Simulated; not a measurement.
# C₄H₇Ga: molecular dynamics (part 1 of 2)

System: C₄H₇Ga.
Method: RKS PBE-d3bjatm/def2-SVP.

The geometry comes from this level: PBE0-D4/def2-TZVP. Figures and captions count atoms from 1; the log counts them from 0 in places.

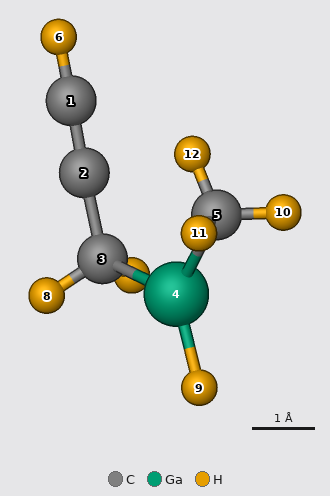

Figure 1. The structure as given in the input (ball-and-stick view, seen at a tilt; atoms are numbered from 1 in the order of the input). Sticks mark near contacts. Bond lengths as drawn: C–C 1.20 to 1.44 Å, C–Ga 1.96 to 2.00 Å, C–H 1.06 to 1.10 Å and Ga–H 1.58 Å.

Input:
```yaml
crystal:
  periodic: [false, false, false]
  atoms:
    - {symbol: C, position_ang: [1.585849, 1.431907, 1.380759]}
    - {symbol: C, position_ang: [0.788119, 0.532787, 1.440617]}
    - {symbol: C, position_ang: [-0.174701, -0.536013, 1.439762]}
    - {symbol: Ga, position_ang: [-0.898817, -0.915147, -0.386213]}
    - {symbol: C, position_ang: [-0.300188, 0.129199, -1.931657]}
    - {symbol: H, position_ang: [2.294490, 2.224649, 1.354302]}
    - {symbol: H, position_ang: [-1.023952, -0.305902, 2.092545]}
    - {symbol: H, position_ang: [0.261883, -1.464321, 1.824139]}
    - {symbol: H, position_ang: [-1.956740, -2.079137, -0.488584]}
    - {symbol: H, position_ang: [-1.149138, 0.640227, -2.394100]}
    - {symbol: H, position_ang: [0.128848, -0.528620, -2.692293]}
    - {symbol: H, position_ang: [0.444338, 0.870381, -1.639288]}
basis:
  gaussian: {orbitals: def2-SVP}
hamiltonian: {xc: {name: PBE}, dispersion: d3bjatm}
md: {timestep: 1 fs, n_steps: 30, ensemble: nve, temperature: 700, initial_velocities: maxwell_boltzmann, seed: 551}
```

Run on 4 threads of Arm Neoverse V2, 23 GiB of memory available, shared host.

Run as:
```bash
dft run in.yaml --threads 4 --pin off --events-out ev --progress --plain --max-ram 10444MiB
```

Output:
```
Functional definition: PBE
  name "PBE"
  cite "Perdew, Burke & Ernzerhof, Phys. Rev. Lett. 77, 3865 (1996) doi:10.1103/PhysRevLett.77.3865"
  parent pbe
  parameter kappa = 0.804
  parameter beta = 0.06672455060314922
  exchange = pbe_x(kappa = kappa, mu = beta*pi^2/3)
  correlation = pbe_c(beta = beta)
1393 factors; their error is unknown
mean field evaluation 1: about -56597.4640 eV, gradient 8.4e1 eV
mean field evaluation 2: about -56539.7560 eV, gradient 1.4e2 eV
mean field evaluation 4: about -56613.8758 eV, gradient 1.2e1 eV
mean field evaluation 8: about -56614.3076 eV, gradient 3.6e-1 eV
mean field evaluation 16: about -56614.2572 eV, gradient 2.1e-4 eV
mean field -56614.25718825 eV, -2080.5355771463 hartree, gradient 4.1e-5 eV, S^2 0.000000; 0 other end points of the search recorded, 0 dependent functions left out
the calculation of the forces begins
reference -56614.25722951 eV, -2080.5355786626 hartree; 31, 31 occupied and 92, 92 virtual orbitals, 1393 factors
md step     0: t =     0.00 fs  T =   700.0 K  F+E_penalty+E_count = -56614.48790949 eV  E_kin = 0.904820 eV  conserved = -56613.58308949 eV  (29 SCF iters)
these checks for a lower state are left out or cut short: starts, cluster_reference, orbital_swaps, neighbouring_geometries, increment
1393 factors; their error is unknown
mean field -56614.21887759 eV, -2080.5341692554 hartree, gradient 1.1e-5 eV, S^2 0.000000; 0 other end points of the search recorded, 0 dependent functions left out
the calculation of the forces begins
reference -56614.21891875 eV, -2080.5341707682 hartree; 31, 31 occupied and 92, 92 virtual orbitals, 1393 factors
md step     1: t =     1.00 fs  T =   672.8 K  F+E_penalty+E_count = -56614.45018056 eV  E_kin = 0.869637 eV  conserved = -56613.58054332 eV  (30 SCF iters, 3 dispersion substeps)
[... from here on the SCF iterations and repeated set-up lines of each step are left out, up to the last step ...]
md step     2: t =     2.00 fs  T =   603.2 K  F+E_penalty+E_count = -56614.35641195 eV  E_kin = 0.779713 eV  conserved = -56613.57669848 eV  (30 SCF iters, 3 dispersion substeps)
md step     3: t =     3.00 fs  T =   531.6 K  F+E_penalty+E_count = -56614.26288248 eV  E_kin = 0.687156 eV  conserved = -56613.57572599 eV  (31 SCF iters, 3 dispersion substeps)
md step     4: t =     4.00 fs  T =   473.7 K  F+E_penalty+E_count = -56614.18829326 eV  E_kin = 0.612340 eV  conserved = -56613.57595291 eV  (30 SCF iters, 3 dispersion substeps)
md step     5: t =     5.00 fs  T =   428.5 K  F+E_penalty+E_count = -56614.13002105 eV  E_kin = 0.553843 eV  conserved = -56613.57617817 eV  (29 SCF iters, 3 dispersion substeps)
md step     6: t =     6.00 fs  T =   390.4 K  F+E_penalty+E_count = -56614.08203392 eV  E_kin = 0.504632 eV  conserved = -56613.57740153 eV  (30 SCF iters, 3 dispersion substeps)
md step     7: t =     7.00 fs  T =   347.3 K  F+E_penalty+E_count = -56614.02724854 eV  E_kin = 0.448904 eV  conserved = -56613.57834404 eV  (30 SCF iters, 3 dispersion substeps)
md step     8: t =     8.00 fs  T =   296.9 K  F+E_penalty+E_count = -56613.95933488 eV  E_kin = 0.383819 eV  conserved = -56613.57551617 eV  (29 SCF iters, 3 dispersion substeps)
md step     9: t =     9.00 fs  T =   270.8 K  F+E_penalty+E_count = -56613.92286229 eV  E_kin = 0.350097 eV  conserved = -56613.57276500 eV  (30 SCF iters, 3 dispersion substeps)
md step    10: t =    10.00 fs  T =   289.6 K  F+E_penalty+E_count = -56613.95195366 eV  E_kin = 0.374344 eV  conserved = -56613.57760955 eV  (31 SCF iters, 3 dispersion substeps)
md step    11: t =    11.00 fs  T =   308.0 K  F+E_penalty+E_count = -56613.98002821 eV  E_kin = 0.398123 eV  conserved = -56613.58190488 eV  (31 SCF iters, 3 dispersion substeps)
md step    12: t =    12.00 fs  T =   284.1 K  F+E_penalty+E_count = -56613.94560870 eV  E_kin = 0.367201 eV  conserved = -56613.57840720 eV  (31 SCF iters, 3 dispersion substeps)
md step    13: t =    13.00 fs  T =   245.4 K  F+E_penalty+E_count = -56613.89138120 eV  E_kin = 0.317220 eV  conserved = -56613.57416119 eV  (31 SCF iters, 3 dispersion substeps)
md step    14: t =    14.00 fs  T =   234.1 K  F+E_penalty+E_count = -56613.87695792 eV  E_kin = 0.302645 eV  conserved = -56613.57431327 eV  (31 SCF iters, 3 dispersion substeps)
md step    15: t =    15.00 fs  T =   253.2 K  F+E_penalty+E_count = -56613.90337008 eV  E_kin = 0.327349 eV  conserved = -56613.57602112 eV  (31 SCF iters, 3 dispersion substeps)
md step    16: t =    16.00 fs  T =   284.4 K  F+E_penalty+E_count = -56613.94476674 eV  E_kin = 0.367671 eV  conserved = -56613.57709591 eV  (32 SCF iters, 3 dispersion substeps)
md step    17: t =    17.00 fs  T =   312.3 K  F+E_penalty+E_count = -56613.98180234 eV  E_kin = 0.403624 eV  conserved = -56613.57817790 eV  (31 SCF iters, 3 dispersion substeps)
md step    18: t =    18.00 fs  T =   324.3 K  F+E_penalty+E_count = -56613.99812895 eV  E_kin = 0.419148 eV  conserved = -56613.57898049 eV  (31 SCF iters, 3 dispersion substeps)
md step    19: t =    19.00 fs  T =   317.6 K  F+E_penalty+E_count = -56613.98754996 eV  E_kin = 0.410482 eV  conserved = -56613.57706792 eV  (30 SCF iters, 3 dispersion substeps)
md step    20: t =    20.00 fs  T =   317.1 K  F+E_penalty+E_count = -56613.98372130 eV  E_kin = 0.409927 eV  conserved = -56613.57379388 eV  (31 SCF iters, 3 dispersion substeps)
md step    21: t =    21.00 fs  T =   351.9 K  F+E_penalty+E_count = -56614.03107712 eV  E_kin = 0.454862 eV  conserved = -56613.57621473 eV  (31 SCF iters, 3 dispersion substeps)
md step    22: t =    22.00 fs  T =   400.2 K  F+E_penalty+E_count = -56614.09733431 eV  E_kin = 0.517320 eV  conserved = -56613.58001426 eV  (30 SCF iters, 3 dispersion substeps)
md step    23: t =    23.00 fs  T =   427.8 K  F+E_penalty+E_count = -56614.13076173 eV  E_kin = 0.552963 eV  conserved = -56613.57779865 eV  (30 SCF iters, 3 dispersion substeps)
md step    24: t =    24.00 fs  T =   447.9 K  F+E_penalty+E_count = -56614.15459445 eV  E_kin = 0.578990 eV  conserved = -56613.57560458 eV  (30 SCF iters, 3 dispersion substeps)
md step    25: t =    25.00 fs  T =   479.4 K  F+E_penalty+E_count = -56614.19672654 eV  E_kin = 0.619671 eV  conserved = -56613.57705586 eV  (30 SCF iters, 3 dispersion substeps)
md step    26: t =    26.00 fs  T =   510.3 K  F+E_penalty+E_count = -56614.23781853 eV  E_kin = 0.659589 eV  conserved = -56613.57822954 eV  (30 SCF iters, 3 dispersion substeps)
md step    27: t =    27.00 fs  T =   527.5 K  F+E_penalty+E_count = -56614.25934129 eV  E_kin = 0.681910 eV  conserved = -56613.57743176 eV  (30 SCF iters, 3 dispersion substeps)
md step    28: t =    28.00 fs  T =   536.6 K  F+E_penalty+E_count = -56614.27016664 eV  E_kin = 0.693551 eV  conserved = -56613.57661590 eV  (30 SCF iters, 3 dispersion substeps)
md step    29: t =    29.00 fs  T =   544.9 K  F+E_penalty+E_count = -56614.28160856 eV  E_kin = 0.704333 eV  conserved = -56613.57727575 eV  (30 SCF iters, 3 dispersion substeps)
these checks for a lower state are left out or cut short: starts, cluster_reference, orbital_swaps, neighbouring_geometries, increment
1393 factors; their error is unknown
mean field -56614.05936346 eV, -2080.5283072194 hartree, gradient 1.3e-5 eV, S^2 0.000000; 0 other end points of the search recorded, 0 dependent functions left out
the calculation of the forces begins
reference -56614.05940466 eV, -2080.5283087336 hartree; 31, 31 occupied and 92, 92 virtual orbitals, 1393 factors
1393 factors; their error is unknown
mean field evaluation 256: about -56613.1574 eV, gradient 2.0e1 eV
mean field -56614.05936346 eV, -2080.5283072194 hartree, gradient 1.3e-5 eV, S^2 0.000000; 1 other end points of the search recorded, 0 dependent functions left out
the calculation of the forces begins
reference -56614.05940466 eV, -2080.5283087336 hartree; 31, 31 occupied and 92, 92 virtual orbitals, 1393 factors
md step    30: t =    30.00 fs  T =   548.8 K  F+E_penalty+E_count = -56614.28718133 eV  E_kin = 0.709345 eV  conserved = -56613.57783683 eV  (29 SCF iters, 3 dispersion substeps)
```

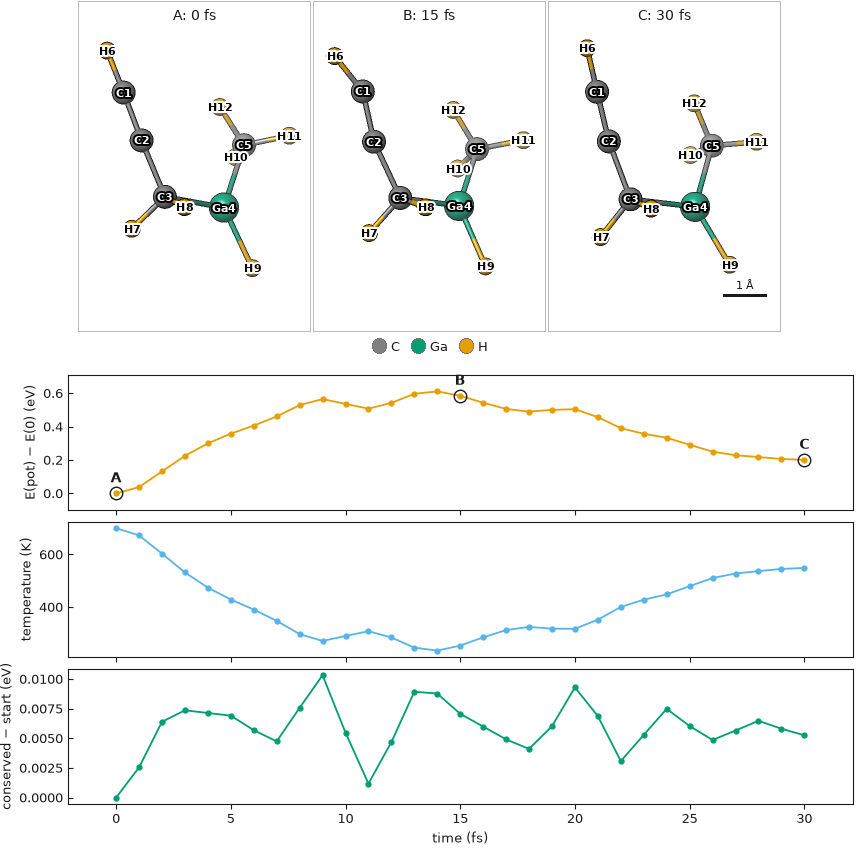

Figure 2. Frames of the molecular dynamics (ball-and-stick, seen at a tilt) above the curves, on which the letters mark them. The trajectory kept here has 31 frames over 30 fs. The temperature starts at 700 K, ranges from 234 to 700 K and averages 412 K over the second half. The potential energy ends 0.201 eV above its first value. The conserved quantity stays within 0.01 eV. After an unweighted best fit of the last frame on the first, the root-mean-square displacement is 0.22 Å, and H9 has moved furthest (0.40 Å).

```
Total energy: -56614.28722253 eV, -2080.5366808860 hartree
Atom 0 at     1.655353     1.347165     1.366099 Å, force     1.487275     1.166469    -0.122381 eV/Å
Atom 1 at     0.704999     0.611352     1.437068 Å, force    -2.063334    -1.821748     0.582073 eV/Å
Atom 2 at    -0.298247    -0.443834     1.477746 Å, force    -0.845377     0.772923    -0.243094 eV/Å
Atom 3 at    -0.857684    -0.945801    -0.378358 Å, force    -0.295641     0.545396    -0.866127 eV/Å
Atom 4 at    -0.381215     0.212907    -1.983487 Å, force     0.052086     1.170813     0.990295 eV/Å
Atom 5 at     2.541893     1.945152     1.352408 Å, force     0.252124     0.376300    -0.059592 eV/Å
Atom 6 at    -1.247496    -0.325454     2.108902 Å, force     0.921646     0.344746    -0.518376 eV/Å
Atom 7 at     0.140765    -1.368502     1.829623 Å, force     0.505601    -0.835452     0.483756 eV/Å
Atom 8 at    -1.778532    -2.231779    -0.519721 Å, force     0.037362    -0.084724     0.003728 eV/Å
Atom 9 at    -1.213164     0.956675    -2.237374 Å, force     0.616032    -0.536159     0.545030 eV/Å
Atom 10 at    -0.251582    -0.336021    -2.915481 Å, force     0.304375    -0.520511    -0.407593 eV/Å
Atom 11 at     0.562580     0.815348    -1.722996 Å, force    -0.972149    -0.578054    -0.387719 eV/Å
Dipole moment:    -0.031300    -0.093636    -0.056044 e Å
```

Trajectory as extended XYZ (Å, eV, eV/Å), 17 of the 31 frames kept, from step=0 to step=30:
```
12
Properties=species:S:1:pos:R:3:forces:R:3 step=0 time_fs=0.0 energy=-56614.48791 temperature=700.0
C     1.5858    1.4319    1.3808    1.1408   1.2873  -0.0904
C     0.7881    0.5328    1.4406   -1.3052  -1.4686   0.0842
C    -0.1747   -0.5360    1.4398    0.1192   0.2085  -0.3253
Ga   -0.8988   -0.9151   -0.3862   -0.0351  -0.0358  -0.0069
C    -0.3002    0.1292   -1.9317   -0.0955  -0.1851   0.3024
H     2.2945    2.2246    1.3543    0.4347   0.4864  -0.0167
H    -1.0240   -0.3059    2.0925   -0.4692   0.0648   0.3232
H     0.2619   -1.4643    1.8241    0.1730  -0.5138   0.1897
H    -1.9567   -2.0791   -0.4886   -0.1197  -0.1301  -0.0189
H    -1.1491    0.6402   -2.3941   -0.4357   0.2432  -0.2301
H     0.1288   -0.5286   -2.6923    0.2036  -0.3409  -0.3795
H     0.4443    0.8704   -1.6393    0.3891   0.3841   0.1683
12
Properties=species:S:1:pos:R:3:forces:R:3 step=2 time_fs=2.0 energy=-56614.35641 temperature=603.2
C     1.5918    1.4152    1.3697    0.7522   1.0155   0.1011
C     0.7599    0.5318    1.4443    0.5890   0.1127  -0.1193
C    -0.1748   -0.5173    1.4179    0.0868  -2.2372   0.6443
Ga   -0.8929   -0.9113   -0.3886   -0.3817  -0.5782   0.3046
C    -0.3073    0.1165   -1.9018   -0.2558  -1.3009  -1.2015
H     2.2999    2.2307    1.4233   -0.0060  -0.0564  -0.0790
H    -0.9880   -0.2836    2.1057   -0.7820  -0.0283   0.3651
H     0.2528   -1.5305    1.8290   -0.4448   1.3079  -0.5582
H    -1.9403   -2.1063   -0.4450    0.0004   0.0237  -0.0506
H    -1.1741    0.6078   -2.3405   -0.6134   0.4409  -0.2472
H     0.0816   -0.5358   -2.7364   -0.0350   0.2930   0.5182
H     0.4113    0.8504   -1.6203    1.0905   1.0074   0.3225
12
Properties=species:S:1:pos:R:3:forces:R:3 step=4 time_fs=4.0 energy=-56614.18829 temperature=473.7
C     1.6001    1.4017    1.3590    0.1361   0.5785   0.3591
C     0.7335    0.5312    1.4476    2.5229   1.7754  -0.2853
C    -0.1749   -0.5053    1.3980   -1.1882  -3.0344   1.5888
Ga   -0.8872   -0.9078   -0.3908   -0.7521  -1.1519   0.6742
C    -0.3151    0.1001   -1.8756    0.0362  -0.1268  -2.0706
H     2.3052    2.2349    1.4891   -0.3844  -0.5326  -0.2005
H    -0.9800   -0.2627    2.1311   -0.3592  -0.2858  -0.2112
H     0.2282   -1.5502    1.8140   -0.4199   1.6650  -0.6864
H    -1.9239   -2.1325   -0.4033    0.1115   0.1763  -0.0910
H    -1.2205    0.5911   -2.2954   -0.0040   0.2133   0.0781
H     0.0337   -0.5329   -2.7621   -0.0233   0.5155   0.9059
H     0.4159    0.8650   -1.5904    0.3244   0.2073  -0.0610
```

Time and hardware: the run behind this (12 atoms in its input) needed 34 s on 4 threads of Arm Neoverse V2. The machine was shared with other jobs. The program was a development build.
